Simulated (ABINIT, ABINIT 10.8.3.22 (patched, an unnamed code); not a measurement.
# A GW run on AlN (F-43m) in ABINIT, with inputs changed

A base run on AlN (F-43m), then changed inputs.

Program: ABINIT 10.8.3.22 (patched build). Level of theory: PBE and many-body steps on it, plane waves. Results are calculated unless marked as measured.

## Step 1: The starting structure

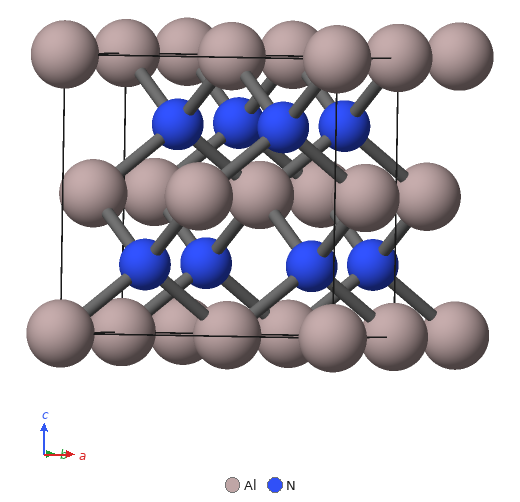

The starting structure, seen slightly off an axis (aluminium light grey, nitrogen blue). 1×2×1 cells are drawn. This picture shows the conventional cell, with its axes. Bonds to atoms that aren't drawn are left out. Some periodic images of atoms are drawn too.

The cell and positions are those that the Materials Project relaxed with its own functionals (PBE, PBE+U or r2SCAN), kept fixed. This is not the form that AlN usually takes at ambient conditions.

## Step 2: Screening, 6×6×6 mesh, 29 bands, screening to 141.5 eV

This step: ABINIT 10.8.3.22 (patched build); RPA screening on PBE, plane waves, norm-conserving pseudopotentials.

The RPA dielectric matrix is built and inverted for each q.

Input file run.abi:

```
acell 3*1.0 Angstrom
rprim 
  -0.000000000000 2.183993559600 2.183993559600
  2.183993559600 -0.000000000000 2.183993559600
  2.183993559600 2.183993559600 -0.000000000000
ntypat 2
znucl 13 7
natom 2
typat 1 2
xred 
  0.000000000000 0.000000000000 0.000000000000
  0.750000000000 0.750000000000 0.750000000000
pp_dirpath "pseudos"
pseudos "Al.upf, N.upf"
ecut 36
ngkpt 6 6 6
nshiftk 1
shiftk 0 0 0
kptopt 1
chksymbreak 0
istwfk *1
occopt 1
irdwfk 1
optdriver 3
nband 29
ecuteps 5.2
inclvkb 2
awtr 1
symchi 1
indata_prefix "in"
outdata_prefix "out"
tmpdata_prefix "tmp"
```

Command:

```sh
$ abinit run.abi > log
```

What it wrote:

```text
.Version 10.8.3.22 of ABINIT. v10.8.2 released Aug 2026.

 Symmetries : space group F-4 3 m (#216); Bravais cF (face-center cubic)
[... echo of the input left out ...]
== DATASET  1 ==================================================================
-   mpi_nproc: 1, omp_nthreads: -1 (-1 if OMP is not activated)

--- !DatasetInfo
iteration_state: {dtset: 1, }
dimensions: {natom: 2, nkpt: 16, mband: 29, nsppol: 1, nspinor: 1, nspden: 1, mpw: 1464, }
cutoff_energies: {ecut:  36.0, pawecutdg:  -1.0, }
electrons: {nelect:   8.00000000E+00, charge:   0.00000000E+00, occopt:   1.00000000E+00, tsmear:   1.00000000E-02, }

 SCREENING: Calculation of the susceptibility and dielectric matrices

 Based on a program developped by R.W. Godby, V. Olevano, G. Onida, and L. Reining.
 Incorporated in ABINIT by V. Olevano, G.-M. Rignanese, and M. Torrent.
.Using double precision arithmetic ; gwpc =  8

[... cell and pseudopotentials left out ...]
--------------------------------------------------------------------------------

 ==== K-mesh for the wavefunctions ====
 Number of points in the irreducible wedge :    16
[... list of points left out ...]
 Together with 24 symmetry operations and time-reversal symmetry
 yields   216 points in the full Brillouin Zone.

 ==== Q-mesh for the screening function ====
 Number of points in the irreducible wedge :    16
[... list of points left out ...]
 Together with 24 symmetry operations and time-reversal symmetry
 yields   216 points in the full Brillouin Zone.

 setmesh: FFT mesh size selected  =    24x   24x   24
          total number of points  =        13824

 vcoul_init : cutoff-mode = AUXILIARY_FUNCTION
 q-points for optical limit:   1
     1)      0.000010    0.000020    0.000030

- screening: taking advantage of time-reversal symmetry
- Maximum band index for partially occupied states nbvw = 4
- Remaining bands to be divided among processors   nbcw = 25
- Number of bands treated by each node ~25

 Number of electrons calculated from density =    8.0000; Expected =    8.0000
 average of density, n =  0.056900
 r_s =    1.6129
 omega_plasma =   23.0097 [eV]

 calculating chi0 at frequencies [eV] :
  1    0.000000E+00    0.000000E+00
  2    0.000000E+00    2.300966E+01

--------------------------------------------------------------------------------
  q-point number  1        q = ( 0.000000, 0.000000, 0.000000) [r.l.u.]
--------------------------------------------------------------------------------
[... chi0 elements left out ...]
 For q-point:  0.000010 0.000020 0.000030
  dielectric constant =   4.3687
  dielectric constant without local fields =   4.7931

  Average fulfillment of the sum rule on Im[epsilon] for q-point    1 :     55.30  [%]
[... wings left out ...]
  q-point number  2        q = ( 0.166667, 0.000000, 0.000000) [r.l.u.]
--------------------------------------------------------------------------------
[... chi0 elements left out ...]
  Average fulfillment of the sum rule on Im[epsilon] for q-point    2 :     82.16  [%]

 [... 14 further q-points ...]
```

Wall time 25 s (1 MPI rank of Arm Neoverse V1, shared host); peak memory 0.17 GiB.

This step gave:

* ε∞ with local fields, on this mesh, along the program's q direction: 4.369
* the same without local fields: 4.793
* plasma frequency: 23.01 eV
* plane waves in the screening matrix: 65

Local fields lower ε∞ by 9 %.

## Step 3: Base

The self-energy is evaluated for the states that the input lists, and the levels follow from it, in one-shot runs by the linearised quasiparticle equation.

This step: G0W0 on PBE, plane waves, norm-conserving pseudopotentials.

Edit run.abi of step 2 so:

```diff
@@ -23,8 +23,17 @@
 irdwfk 1
-optdriver 3
+optdriver 4
 nband 29
+gwcalctyp 0
+ecutsigx 36
+symsigma 1
+nkptgw 2
+kptgw 
+  0.0000000000 0.0000000000 0.0000000000
+  0.5000000000 0.5000000000 0.0000000000
+bdgw 
+  2 8
+  3 6
 ecuteps 5.2
-inclvkb 2
-awtr 1
-symchi 1
+irdscr 1
+ppmodel 1
 indata_prefix "in"
```

Command:

```sh
$ abinit run.abi > log
```

What it wrote:

```text
.Version 10.8.3.22 of ABINIT. v10.8.2 released Aug 2026.

 Symmetries : space group F-4 3 m (#216); Bravais cF (face-center cubic)
[... echo of the input left out ...]
== DATASET  1 ==================================================================
-   mpi_nproc: 1, omp_nthreads: -1 (-1 if OMP is not activated)

--- !DatasetInfo
iteration_state: {dtset: 1, }
dimensions: {natom: 2, nkpt: 16, mband: 29, nsppol: 1, nspinor: 1, nspden: 1, mpw: 1464, }
cutoff_energies: {ecut:  36.0, pawecutdg:  -1.0, }
electrons: {nelect:   8.00000000E+00, charge:   0.00000000E+00, occopt:   1.00000000E+00, tsmear:   1.00000000E-02, }

 SIGMA: Calculation of the GW corrections

 Based on a program developped by R.W. Godby, V. Olevano, G. Onida, and L. Reining.
 Incorporated in ABINIT by V. Olevano, G.-M. Rignanese, and M. Torrent.
.Using double precision arithmetic ; gwpc =  8

[... cell and pseudopotentials left out ...]
--------------------------------------------------------------------------------

 ==== K-mesh for the wavefunctions ====
 Number of points in the irreducible wedge :    16
[... list of points left out ...]
 Together with 24 symmetry operations and time-reversal symmetry
 yields   216 points in the full Brillouin Zone.

 ==== Q-mesh for screening function ====
 Number of points in the irreducible wedge :    16
[... list of points left out ...]
 Together with 24 symmetry operations and time-reversal symmetry
 yields   216 points in the full Brillouin Zone.

 vcoul_init : cutoff-mode = AUXILIARY_FUNCTION
 q-points for optical limit:   1
     1)      0.000010    0.000020    0.000030
 setmesh: FFT mesh size selected  =    32x   32x   32
          total number of points  =        32768

 Number of electrons calculated from density =    8.0000; Expected =    8.0000
 average of density, n =  0.056900
 r_s =    1.6129
 omega_plasma =   23.0097 [eV]

 === KS Band Gaps ===
  >>>> For spin  1
   Minimum direct gap =   4.1921 [eV], located at k-point      :   0.0000  0.0000  0.0000
   Fundamental gap    =   3.3248 [eV], Top of valence bands at :   0.0000  0.0000  0.0000
                                       Bottom of conduction at :   0.5000  0.5000  0.0000
 SIGMA fundamental parameters:
 PLASMON POLE MODEL  1
 number of plane-waves for SigmaX                 1459
 number of plane-waves for SigmaC and W             65
 number of plane-waves for wavefunctions          1459
 number of bands                                    29
 number of independent spin polarizations            1
 number of spinorial components                      1
 number of k-points in IBZ                          16
 number of q-points in IBZ                          16
 number of symmetry operations                      24
 number of k-points in BZ                          216
 number of q-points in BZ                          216
 number of frequencies for dSigma/dE                 9
 frequency step for dSigma/dE [eV]                0.25
 number of omega for Sigma on real axis              0
 max omega for Sigma on real axis  [eV]           0.00
 zcut for avoiding poles [eV]                     0.10

 EPSILON^-1 parameters (SCR file):
 dimension of the eps^-1 matrix on file             65
 dimension of the eps^-1 matrix used                65
 number of plane-waves for wavefunctions          1459
 number of bands                                    29
 number of q-points in IBZ                          16
 number of frequencies                               2
 number of real frequencies                          1
 number of imag frequencies                          1

 matrix elements of self-energy operator (all in [eV])

 Perturbative Calculation

--- !SelfEnergy_ee
iteration_state: {dtset: 1, }
kpoint     : [   0.000,    0.000,    0.000, ]
spin       : 1
KS_gap     :    4.192
QP_gap     :    5.440
Delta_QP_KS:    1.248
data: !SigmaeeData |
     Band     E0 <VxcDFT>   SigX SigC(E0)      Z dSigC/dE  Sig(E)    E-E0       E
        2   5.159 -16.959 -20.996   3.530   0.791  -0.264 -17.360  -0.400   4.758
        3   5.159 -16.959 -20.996   3.530   0.791  -0.264 -17.360  -0.400   4.758
        4   5.159 -16.959 -20.996   3.530   0.791  -0.264 -17.360  -0.400   4.758
        5   9.351 -12.531  -8.056  -3.441   0.820  -0.220 -11.683   0.848  10.199
        6  17.748  -9.892  -4.092  -4.673   0.816  -0.226  -8.972   0.920  18.668
        7  17.748  -9.892  -4.092  -4.673   0.816  -0.226  -8.972   0.920  18.668
        8  17.748  -9.892  -4.092  -4.673   0.816  -0.226  -8.972   0.920  18.668

--- !SelfEnergy_ee
iteration_state: {dtset: 1, }
kpoint     : [   0.500,    0.500,    0.000, ]
spin       : 1
KS_gap     :    5.100
QP_gap     :    6.411
Delta_QP_KS:    1.311
data: !SigmaeeData |
     Band     E0 <VxcDFT>   SigX SigC(E0)      Z dSigC/dE  Sig(E)    E-E0       E
        3   3.383 -15.432 -20.146   3.746   0.786  -0.271 -16.193  -0.761   2.622
        4   3.383 -15.432 -20.146   3.746   0.786  -0.271 -16.193  -0.761   2.622
        5   8.483  -9.206  -5.016  -3.532   0.837  -0.195  -8.656   0.550   9.033
        6  13.810  -9.461  -4.383  -4.062   0.839  -0.192  -8.608   0.852  14.663

== END DATASET(S) ==============================================================
================================================================================

 -outvars: echo values of variables after computation  --------
           etotal      0.0000000000E+00
            nband          29
             nkpt          16
          spgroup         216
 [... the other variables as echoed above ...]

 Calculation completed.
```

The job ended after 4.5 s (1 MPI rank; peak memory 0.18 GiB).

Numbers from this step:

```
G0W0 gap on the points computed              : 4.275 eV
starting gap on the mesh                     : 3.325 eV
k of the valence top                         : 0, 0, 0
k of the conduction bottom                   : 0.5, 0.5, 0
Z at the valence top                         : 0.791
Z at the conduction bottom                   : 0.837
least direct G0W0 gap on the computed points : 5.441 eV
```

The gap on the mesh goes from 3.32 eV to 4.27 eV, a correction of +0.95 eV.

## Step 4: Scissors in G

Edit run.abi of step 3 so:

```diff
@@ -38,2 +38,3 @@
 ppmodel 1
+mbpt_sciss 0.5 eV
 indata_prefix "in"
```

Command:

```sh
$ abinit run.abi > log
```

What it wrote:

```text
.Version 10.8.3.22 of ABINIT. v10.8.2 released Aug 2026.

 Symmetries : space group F-4 3 m (#216); Bravais cF (face-center cubic)
[... echo of the input left out ...]
== DATASET  1 ==================================================================
-   mpi_nproc: 1, omp_nthreads: -1 (-1 if OMP is not activated)

--- !DatasetInfo
iteration_state: {dtset: 1, }
dimensions: {natom: 2, nkpt: 16, mband: 29, nsppol: 1, nspinor: 1, nspden: 1, mpw: 1464, }
cutoff_energies: {ecut:  36.0, pawecutdg:  -1.0, }
electrons: {nelect:   8.00000000E+00, charge:   0.00000000E+00, occopt:   1.00000000E+00, tsmear:   1.00000000E-02, }

 SIGMA: Calculation of the GW corrections

 Based on a program developped by R.W. Godby, V. Olevano, G. Onida, and L. Reining.
 Incorporated in ABINIT by V. Olevano, G.-M. Rignanese, and M. Torrent.
.Using double precision arithmetic ; gwpc =  8

[... cell and pseudopotentials left out ...]
--------------------------------------------------------------------------------

 ==== K-mesh for the wavefunctions ====
 Number of points in the irreducible wedge :    16
[... list of points left out ...]
 Together with 24 symmetry operations and time-reversal symmetry
 yields   216 points in the full Brillouin Zone.

 ==== Q-mesh for screening function ====
 Number of points in the irreducible wedge :    16
[... list of points left out ...]
 Together with 24 symmetry operations and time-reversal symmetry
 yields   216 points in the full Brillouin Zone.

 vcoul_init : cutoff-mode = AUXILIARY_FUNCTION
 q-points for optical limit:   1
     1)      0.000010    0.000020    0.000030
 setmesh: FFT mesh size selected  =    32x   32x   32
          total number of points  =        32768

 Number of electrons calculated from density =    8.0000; Expected =    8.0000
[...]
max omega for Sigma on real axis  [eV]           0.00
 zcut for avoiding poles [eV]                     0.10
 scissor energy [eV]                              0.50

 EPSILON^-1 parameters (SCR file):
 dimension of the eps^-1 matrix on file             65
 dimension of the eps^-1 matrix used                65
 number of plane-waves for wavefunctions          1459
 number of bands                                    29
 number of q-points in IBZ                          16
 number of frequencies                               2
 number of real frequencies                          1
 number of imag frequencies                          1

 matrix elements of self-energy operator (all in [eV])

 Perturbative Calculation

--- !SelfEnergy_ee
iteration_state: {dtset: 1, }
kpoint     : [   0.000,    0.000,    0.000, ]
spin       : 1
KS_gap     :    4.192
QP_gap     :    5.497
Delta_QP_KS:    1.305
data: !SigmaeeData |
     Band     E0 <VxcDFT>   SigX SigC(E0)      Z dSigC/dE  Sig(E)    E-E0       E
        2   5.159 -16.959 -20.996   3.553   0.792  -0.263 -17.342  -0.383   4.776
        3   5.159 -16.959 -20.996   3.553   0.792  -0.263 -17.342  -0.383   4.776
        4   5.159 -16.959 -20.996   3.553   0.792  -0.263 -17.342  -0.383   4.776
[...]
--- !SelfEnergy_ee
iteration_state: {dtset: 1, }
kpoint     : [   0.500,    0.500,    0.000, ]
spin       : 1
KS_gap     :    5.100
QP_gap     :    6.465
Delta_QP_KS:    1.365
data: !SigmaeeData |
     Band     E0 <VxcDFT>   SigX SigC(E0)      Z dSigC/dE  Sig(E)    E-E0       E
[...]
5   8.483  -9.206  -5.016  -3.547   0.838  -0.194  -8.586   0.619   9.103
        6  13.810  -9.461  -4.383  -4.070   0.839  -0.191  -8.535   0.926  14.736

== END DATASET(S) ==============================================================
================================================================================

 -outvars: echo values of variables after computation  --------
           etotal      0.0000000000E+00
            nband          29
             nkpt          16
          spgroup         216
 [... the other variables as echoed above ...]

 Calculation completed.
```

Run time: 4.5 s. Hardware: 1 MPI rank; peak memory 0.18 GiB.

This step gave:

| Property | Result |
| --- | --- |
| G0W0 gap on the points computed | 4.327 eV |
| starting gap on the mesh | 3.325 eV |
| k of the valence top | 0, 0, 0 |
| k of the conduction bottom | 0.5, 0.5, 0 |
| Z at the valence top | 0.792 |
| Z at the conduction bottom | 0.838 |
| least direct G0W0 gap on the computed points | 5.497 eV |

## Step 5: Contour deformation on a plasmon-pole file

Edit run.abi of step 4 so:

```diff
@@ -25,3 +25,3 @@
 nband 29
-gwcalctyp 0
+gwcalctyp 2
 ecutsigx 36
@@ -37,4 +37,2 @@
 irdscr 1
-ppmodel 1
-mbpt_sciss 0.5 eV
 indata_prefix "in"
```

Command:

```sh
$ abinit run.abi > log
```

What it wrote:

```text
.Version 10.8.3.22 of ABINIT. v10.8.2 released Aug 2026.

 Symmetries : space group F-4 3 m (#216); Bravais cF (face-center cubic)
================================================================================
 Values of the parameters that define the memory need of the present run
     intxc =       0    ionmov =       0      iscf =       7    lmnmax =       6
     lnmax =       6     mgfft =      32  mpssoang =       3    mqgrid =    3001
     natom =       2  nloc_mem =       1    nspden =       1   nspinor =       1
    nsppol =       1      nsym =      24    n1xccc =    2501    ntypat =       2
    occopt =       1   xclevel =       2
-    mband =          29        mffmem =           1         mkmem =          16
       mpw =        1464          nfft =       32768          nkpt =          16
================================================================================
  Rough estimation (10% accuracy) of disk space for files :
================================================================================

--------------------------------------------------------------------------------
------------- Echo of variables that govern the present computation ------------
--------------------------------------------------------------------------------
 -outvars: echo values of preprocessed input variables --------
            acell      1.8897261259E+00  1.8897261259E+00  1.8897261259E+00 Bohr

             bdgw           2       8       3       6
      chksymbreak           0
             ecut      3.60000000E+01 Hartree
          ecuteps      5.20000000E+00 Hartree
         ecutsigx      3.60000000E+01 Hartree
          ecutwfn      3.60000000E+01 Hartree
-          fftalg         112
        gwcalctyp           2
           irdscr           1
[...]
1)      0.000010    0.000020    0.000030
 setmesh: FFT mesh size selected  =    32x   32x   32
          total number of points  =        32768

 Number of electrons calculated from density =    8.0000; Expected =    8.0000
 average of density, n =  0.056900
 r_s =    1.6129
 omega_plasma =   23.0097 [eV]

 === KS Band Gaps ===
  >>>> For spin  1
   Minimum direct gap =   4.1921 [eV], located at k-point      :   0.0000  0.0000  0.0000
   Fundamental gap    =   3.3248 [eV], Top of valence bands at :   0.0000  0.0000  0.0000
                                       Bottom of conduction at :   0.5000  0.5000  0.0000
 SIGMA fundamental parameters:
 CONTOUR DEFORMATION
 number of plane-waves for SigmaX                 1459
 number of plane-waves for SigmaC and W             65
 number of plane-waves for wavefunctions          1459
 number of bands                                    29
 number of independent spin polarizations            1
 number of spinorial components                      1
 number of k-points in IBZ                          16
 number of q-points in IBZ                          16
 number of symmetry operations                      24
 number of k-points in BZ                          216
 number of q-points in BZ                          216
 number of frequencies for dSigma/dE                 9
 frequency step for dSigma/dE [eV]                0.25
 number of omega for Sigma on real axis              0
 max omega for Sigma on real axis  [eV]           0.00
 zcut for avoiding poles [eV]                     0.10

 EPSILON^-1 parameters (SCR file):
 dimension of the eps^-1 matrix on file             65
 dimension of the eps^-1 matrix used                65
 number of plane-waves for wavefunctions          1459
 number of bands                                    29
 number of q-points in IBZ                          16
 number of frequencies                               2
 number of real frequencies                          1
 number of imag frequencies                          1

 matrix elements of self-energy operator (all in [eV])

 Perturbative Calculation

--- !ERROR
message: |
    Fatal error

--- from the log ---
Fatal error
```

The job ended after 2.2 s (1 MPI rank; peak memory 0.13 GiB).

The run stopped with an error after 2.2 s.

The fault put into this input: contour deformation on a plasmon-pole file.

## Step 6: The runs together

Times are wall times on 1 MPI rank of Arm Neoverse V1, shared host, good to a factor of about two. A run's time includes the screening step that it read.

| run | mesh | bands | screening cutoff (eV) | DFT gap (eV) | gap on the mesh (eV) | direct (eV) | ε∞ used | time |
| --- | --- | --- | --- | --- | --- | --- | --- | --- |
| base | 6×6×6 | 29 | 141.5 | 3.325 | 4.275 | 5.441 | 4.37 | 30 s |
| scissors in G | 6×6×6 | 29 | 141.5 | 3.325 | 4.327 | 5.497 | 4.37 | 30 s |

## Step 7: What came out

```json
{"base": "4.275 eV", "scissors in G": "4.327 eV", "known limits": "not at the basis limit"}
```

Scissors in G: +0.052 eV against base (keys changed: mbpt_sciss). Bands and cutoff are finite, so the gap is not at the basis limit. The miss can reach some tenths of an eV and take either sign; the mesh is an error of its own. In the G0W0 runs levels were corrected at 2 k points alone, so a gap called «on the mesh» is the least over those, and an edge elsewhere would be missed.

[Paths, hosts, dates, memory and timing lines, banners, echoed tables and standing remarks are left out of the program output.]

[Logs are printed without paths, hosts, clocks, repeated set-up lines and the standing remarks that a program may print on its own settings, such as how far it seeks lower states.]

[Runs of the session that timed out or met a known fault of the program may be left out.]

[Hosts, paths, dates, database ids (printed as entryN), source tags and the programs' standing remarks are cut or masked in the printed files.]

[G0W0 gaps are taken among the corrected bands and points alone; a level outside them can change the order at an edge.]

[Where the unnamed code stands beside ABINIT at settings called matched, ABINIT's density can come from a denser mesh and the files from another edition; pairs whose starting gaps differed by over 0.03 eV were left out, so agreement reads better than it is.]
